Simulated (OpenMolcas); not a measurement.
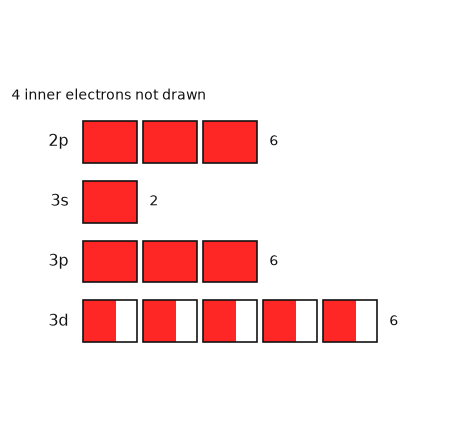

**Figure 1.** The outer shells of the leading configuration of the lowest level: a box for each of the 2l + 1 orbitals, shaded by the share of the shell that is filled, with the electron count at the right.

**Multiconfigurational calculation: Ni⁴⁺ (part 1 of 2)**

- system: Ni⁴⁺, among 6 point charges of −2 e at 1.67 Å, trigonal antiprism (D3d), axial distortion 1.25, whose field is part of the energies.
- method: state-averaged CASSCF, active space 6 electrons in the shell 3d, basis ANO-RCC-VDZP, DKH2 scalar Hamiltonian, spin-orbit coupling by RASSI with atomic mean-field integrals (OpenMolcas)

### Input
```
&GATEWAY
Coord
1

Ni 0.0 0.0 0.0
Basis=ANO-RCC-VDZP
Group=XYZ
NoMove
AngMom=0.0 0.0 0.0
AMFI
XField
3 Angstrom 0
0.000000 1.552936 0.614239 -2.000000
1.344882 -0.776468 0.614239 -2.000000
1.344882 0.776468 -0.614239 -2.000000
&SEWARD
&RASSCF
FileOrb=start.orb
Symmetry=1
Spin=5
nActEl=6 0 0
Inactive=3 6
Ras2=5 0
CIRoot=5 5 1
SDav=5
CIMx=300
Iter=120 100
PrWF=0.3
OrbListing=Nothing
MaxOrb=0
>>> COPY $Project.JobIph JOB001
&RASSCF
FileOrb=start.orb
Symmetry=1
Spin=3
nActEl=6 0 0
Inactive=3 6
Ras2=5 0
CIRoot=45 45 1
SDav=45
CIMx=300
Iter=120 100
PrWF=0.3
OrbListing=Nothing
MaxOrb=0
>>> COPY $Project.JobIph JOB002
&RASSCF
FileOrb=start.orb
Symmetry=1
Spin=1
nActEl=6 0 0
Inactive=3 6
Ras2=5 0
CIRoot=50 50 1
SDav=50
CIMx=300
Iter=120 100
PrWF=0.3
OrbListing=Nothing
MaxOrb=0
>>> COPY $Project.JobIph JOB003
&RASSI
NrOfJobIphs=3 5 45 50
1 2 3 4 5
1 2 3 4 5 6 7 8 9 10 11 12 13 14 15 16 17 18 19 20 21 22 23 24 25 26 27
28 29 30 31 32 33 34 35 36 37 38 39 40 41 42 43 44 45
1 2 3 4 5 6 7 8 9 10 11 12 13 14 15 16 17 18 19 20 21 22 23 24 25 26 27
28 29 30 31 32 33 34 35 36 37 38 39 40 41 42 43 44 45 46 47 48 49 50
IphNames
JOB001
JOB002
JOB003
EJob
SpinOrbit
DIPRint=1.0
SOCoupling=1000.0
Subsets=2
Property=9
'ANGMOM' 1 'ANGMOM' 2 'ANGMOM' 3 'MLTPL  1' 1 'MLTPL  1' 2 'MLTPL  1' 3
'AMFI' 1 'AMFI' 2 'AMFI' 3
SOProperty=3
'ANGMOM' 1 'ANGMOM' 2 'ANGMOM' 3
```

The file start.orb holds starting orbitals from an earlier step. A driver script formed the levels outside the program, from RASSI's spin-orbit matrix and the active-space energies, averaged over the components of each term or state.

Hardware: 1 thread of Arm Neoverse N1, 98 GiB of memory available, shared host.

Command:
```bash
OMP_NUM_THREADS=1 MOLCAS_MEM=1689 MOLCAS_PROJECT=a pymolcas a.inp > a.log  # once for each step of the input, in one work folder
```

### Log (extracts)
```
--- SEWARD ---
Basis set label: NI.ANO-RCC...5S4P2D1F.

      Electronic valence basis set:
      ------------------
      Associated Effective Charge  28.000000 au
      Associated Actual Charge     28.000000 au
      Nuclear Model: Point charge

      Shell  nPrim  nBasis  Cartesian Spherical Contaminant
         s      21       5        X
         p      15       4        X
         d      10       2                 X
         f       6       1                 X
                  Relativistic Douglas-Kroll-Hess integrals:
                    - DKH order of Hamiltonian: 2
                    - DKH order of Properties : 0
                  Atomic mean-field integrals
--- RASSCF ---
Wave function specifications:
      -----------------------------

      Number of closed shell electrons          18
      Number of electrons in active shells       6
      Max number of holes in RAS1 space          0
      Max nr of electrons in RAS3 space          0
      Number of inactive orbitals                9
      Number of active orbitals                  5
      Number of secondary orbitals              20
      Spin quantum number                      2.0
      State symmetry                             1
Orbital specifications:
      -----------------------

      Symmetry species                           1   2
                                                ag  au
      Frozen orbitals                            0   0
      Inactive orbitals                          3   6
      Active orbitals                            5   0
      RAS1 orbitals                              0   0
      RAS2 orbitals                              5   0
      RAS3 orbitals                              0   0
      Secondary orbitals                         7  13
      Deleted orbitals                           0   0
      Number of basis functions                 15  19
      Number of CSFs                             5
      Number of root(s) required                 5
      Iter CI   SX   CI       RASSCF       Energy    max ROT     max BLB   max BLB  Level Ln srch  Step   QN
          iter iter root      energy       change     param      element    value   shift minimum  type update
 Nr of preliminary CI iterations:   1
      Total energies have been shifted. Add                -1000.00 au
        1   1    7    0  -529.34949082    0.00E+00  -2.14E-01*   4  11 1  8.80E-01*  0.00   0.00    SX    NO
        2   1    8    0  -530.17475485   -8.25E-01* -4.51E-02    6  12 2  4.19E-01*  0.33   0.00    SX    NO
        3   1    7    0  -530.21801268   -4.33E-02*  2.55E-02    4  10 2 -7.74E-02*  0.15   0.00    SX    NO
        4   1    7    0  -530.22342683   -5.41E-03* -1.25E-02    6  12 2  5.77E-02*  0.23   0.00    SX    NO
        5   1    7    0  -530.22482051   -1.39E-03* -3.93E-03    4  10 2 -2.56E-02*  0.19   0.67    QN   YES
        6   1    5    0  -530.22525401   -4.33E-04*  1.05E-04    4  11 1  2.59E-04*  0.20   1.01    QN   YES
        7   1    5    0  -530.22525413   -1.12E-07* -2.65E-05    6  12 2  5.75E-05   0.20   1.16    QN   YES
        8   1    4    0  -530.22525413   -3.40E-09   2.82E-06    6  13 1 -5.61E-06   0.20   1.03    QN   YES
      Convergence after  8 iterations
        9   1    4    0  -530.22525413   -1.68E-11   2.82E-06    6  13 1 -6.11E-07   0.20   1.03    QN   YES
      Natural orbitals and occupation numbers for root  1
      sym 1:   1.000000   1.000000   2.000000   1.000000   1.000000
      Natural orbitals and occupation numbers for root  2
      sym 1:   1.000000   1.000000   1.000000   2.000000   1.000000
      Natural orbitals and occupation numbers for root  3
      sym 1:   1.000000   2.000000   1.000000   1.000000   1.000000
::    RASSCF root number  1 Total energy:  -1530.26255588
::    RASSCF root number  2 Total energy:  -1530.24122879
::    RASSCF root number  3 Total energy:  -1530.24122879
::    RASSCF root number  4 Total energy:  -1530.19062860
::    RASSCF root number  5 Total energy:  -1530.19062859
--- RASSCF ---
Wave function specifications:
      -----------------------------

      Number of closed shell electrons          18
      Number of electrons in active shells       6
      Max number of holes in RAS1 space          0
      Max nr of electrons in RAS3 space          0
      Number of inactive orbitals                9
      Number of active orbitals                  5
      Number of secondary orbitals              20
      Spin quantum number                      1.0
      State symmetry                             1
Orbital specifications:
      -----------------------

      Symmetry species                           1   2
                                                ag  au
      Frozen orbitals                            0   0
      Inactive orbitals                          3   6
      Active orbitals                            5   0
      RAS1 orbitals                              0   0
      RAS2 orbitals                              5   0
      RAS3 orbitals                              0   0
      Secondary orbitals                         7  13
      Deleted orbitals                           0   0
      Number of basis functions                 15  19
      Number of CSFs                            45
      Number of root(s) required                45
      Iter CI   SX   CI       RASSCF       Energy    max ROT     max BLB   max BLB  Level Ln srch  Step   QN
          iter iter root      energy       change     param      element    value   shift minimum  type update
 Nr of preliminary CI iterations:   1
      Total energies have been shifted. Add                -1000.00 au
        1   1    8    0  -530.02265850    0.00E+00  -8.50E-03    4  11 1 -2.37E-02*  0.20   0.00    SX    NO
        2   1    7    0  -530.02336789   -7.09E-04*  2.70E-03    6  10 2 -1.82E-02*  0.17   0.00    SX    NO
        3   1    7    0  -530.02346739   -9.95E-05*  1.67E-03    6  10 2  6.36E-03*  0.18   0.00    SX    NO
        4   1    6    0  -530.02349183   -2.44E-05*  8.18E-04    6  10 2 -3.79E-03*  0.18   0.00    SX    NO
        5   1    6    0  -530.02349823   -6.39E-06* -2.83E-04    6  10 2  1.87E-03*  0.18   0.66    QN   YES
        6   1    4    0  -530.02350056   -2.34E-06*  2.24E-06    6  10 2 -6.51E-06   0.18   1.00    QN   YES
        7   1    3    0  -530.02350056   -8.39E-11  -4.05E-07    6  10 2 -1.90E-06   0.18   1.18    QN   YES
      Convergence after  7 iterations
        8   1    3    0  -530.02350056   -3.87E-12  -4.05E-07    6   9 1 -5.31E-08   0.18   1.18    QN   YES
      Natural orbitals and occupation numbers for root  1
      sym 1:   0.633424   1.451023   1.831105   1.451023   0.633424
      Natural orbitals and occupation numbers for root  2
      sym 1:   0.699298   1.263058   1.857249   1.339643   0.840753
      Natural orbitals and occupation numbers for root  3
      sym 1:   0.841251   1.284913   1.858709   1.316871   0.698256
::    RASSCF root number  1 Total energy:  -1530.12756342
::    RASSCF root number  2 Total energy:  -1530.12263625
::    RASSCF root number  3 Total energy:  -1530.12263625
::    RASSCF root number  4 Total energy:  -1530.11958907
::    RASSCF root number  5 Total energy:  -1530.11958907
::    RASSCF root number  6 Total energy:  -1530.11825333
::    RASSCF root number  7 Total energy:  -1530.10754365
::    RASSCF root number  8 Total energy:  -1530.10754365
::    RASSCF root number  9 Total energy:  -1530.10032623
::    RASSCF root number 10 Total energy:  -1530.10032623
::    RASSCF root number 11 Total energy:  -1530.09413377
::    RASSCF root number 12 Total energy:  -1530.09413377
::    RASSCF root number 13 Total energy:  -1530.09383415
::    RASSCF root number 14 Total energy:  -1530.09067038
::    RASSCF root number 15 Total energy:  -1530.08800505
::    RASSCF root number 16 Total energy:  -1530.08800505
::    RASSCF root number 17 Total energy:  -1530.08679880
::    RASSCF root number 18 Total energy:  -1530.07255414
::    RASSCF root number 19 Total energy:  -1530.07255414
::    RASSCF root number 20 Total energy:  -1530.07198014
::    RASSCF root number 21 Total energy:  -1530.07172320
::    RASSCF root number 22 Total energy:  -1530.06147372
::    RASSCF root number 23 Total energy:  -1530.05894026
::    RASSCF root number 24 Total energy:  -1530.05894026
::    RASSCF root number 25 Total energy:  -1530.04367886
::    RASSCF root number 26 Total energy:  -1530.04367886
::    RASSCF root number 27 Total energy:  -1530.03849987
::    RASSCF root number 28 Total energy:  -1530.03735834
::    RASSCF root number 29 Total energy:  -1530.03688271
::    RASSCF root number 30 Total energy:  -1530.03688271
--- RASSCF ---
Wave function specifications:
      -----------------------------

      Number of closed shell electrons          18
      Number of electrons in active shells       6
      Max number of holes in RAS1 space          0
      Max nr of electrons in RAS3 space          0
      Number of inactive orbitals                9
      Number of active orbitals                  5
      Number of secondary orbitals              20
      Spin quantum number                      0.0
      State symmetry                             1
Orbital specifications:
      -----------------------

      Symmetry species                           1   2
                                                ag  au
      Frozen orbitals                            0   0
      Inactive orbitals                          3   6
      Active orbitals                            5   0
      RAS1 orbitals                              0   0
      RAS2 orbitals                              5   0
      RAS3 orbitals                              0   0
      Secondary orbitals                         7  13
      Deleted orbitals                           0   0
      Number of basis functions                 15  19
      Number of CSFs                            50
      Number of root(s) required                50
      Iter CI   SX   CI       RASSCF       Energy    max ROT     max BLB   max BLB  Level Ln srch  Step   QN
          iter iter root      energy       change     param      element    value   shift minimum  type update
 Nr of preliminary CI iterations:   1
      Total energies have been shifted. Add                -1000.00 au
        1   1    8    0  -529.92304495    0.00E+00  -3.88E-03    4  11 1 -1.16E-02*  0.18   0.00    SX    NO
        2   1    7    0  -529.92322073   -1.76E-04* -1.30E-03    5  11 2 -9.20E-03*  0.17   0.00    SX    NO
        3   1    7    0  -529.92324655   -2.58E-05* -8.08E-04    5  11 2  3.34E-03*  0.17   0.00    SX    NO
        4   1    6    0  -529.92325312   -6.56E-06* -4.00E-04    5  11 2 -2.00E-03*  0.17   0.00    SX    NO
        5   1    6    0  -529.92325490   -1.79E-06* -1.41E-04    5  11 2  1.01E-03*  0.17   0.66    QN   YES
        6   1    4    0  -529.92325558   -6.82E-07*  8.02E-07    5  11 2 -3.68E-06   0.17   1.00    QN   YES
        7   1    2    0  -529.92325558   -1.36E-11  -2.00E-07    5  11 2 -8.69E-07   0.17   2.50    QN   YES
      Convergence after  7 iterations
        8   1    2    0  -529.92325558   -4.55E-13  -2.00E-07    6  13 1 -8.14E-08   0.17   2.50    QN   YES
      Natural orbitals and occupation numbers for root  1
      sym 1:   0.340640   1.690287   1.938147   0.340640   1.690287
      Natural orbitals and occupation numbers for root  2
      sym 1:   0.691806   1.315815   1.984758   0.691806   1.315815
      Natural orbitals and occupation numbers for root  3
      sym 1:   0.865391   1.207353   1.854513   0.865391   1.207353
::    RASSCF root number  1 Total energy:  -1530.07459980
::    RASSCF root number  2 Total energy:  -1530.07011909
::    RASSCF root number  3 Total energy:  -1530.05557458
::    RASSCF root number  4 Total energy:  -1530.05441205
::    RASSCF root number  5 Total energy:  -1530.05441205
::    RASSCF root number  6 Total energy:  -1530.04641223
::    RASSCF root number  7 Total energy:  -1530.04641223
::    RASSCF root number  8 Total energy:  -1530.03706725
::    RASSCF root number  9 Total energy:  -1530.03706725
::    RASSCF root number 10 Total energy:  -1530.02947345
::    RASSCF root number 11 Total energy:  -1530.02947345
::    RASSCF root number 12 Total energy:  -1530.02894896
::    RASSCF root number 13 Total energy:  -1530.02702906
::    RASSCF root number 14 Total energy:  -1530.01675499
::    RASSCF root number 15 Total energy:  -1530.01552708
::    RASSCF root number 16 Total energy:  -1530.01109866
::    RASSCF root number 17 Total energy:  -1530.01109866
::    RASSCF root number 18 Total energy:  -1530.00699371
::    RASSCF root number 19 Total energy:  -1530.00699371
::    RASSCF root number 20 Total energy:  -1530.00558728
::    RASSCF root number 21 Total energy:  -1529.99962399
::    RASSCF root number 22 Total energy:  -1529.99962399
::    RASSCF root number 23 Total energy:  -1529.99531914
::    RASSCF root number 24 Total energy:  -1529.99531914
::    RASSCF root number 25 Total energy:  -1529.99275708
::    RASSCF root number 26 Total energy:  -1529.97163102
::    RASSCF root number 27 Total energy:  -1529.97121775
::    RASSCF root number 28 Total energy:  -1529.95869195
::    RASSCF root number 29 Total energy:  -1529.95869195
::    RASSCF root number 30 Total energy:  -1529.93024811
```

(Continued in part 2.) Outcome of the run: converged.

The OpenMolcas run behind this needed 36 s of wall time on one thread of Arm Neoverse N1. The machine was shared with other jobs, which can slow a run.
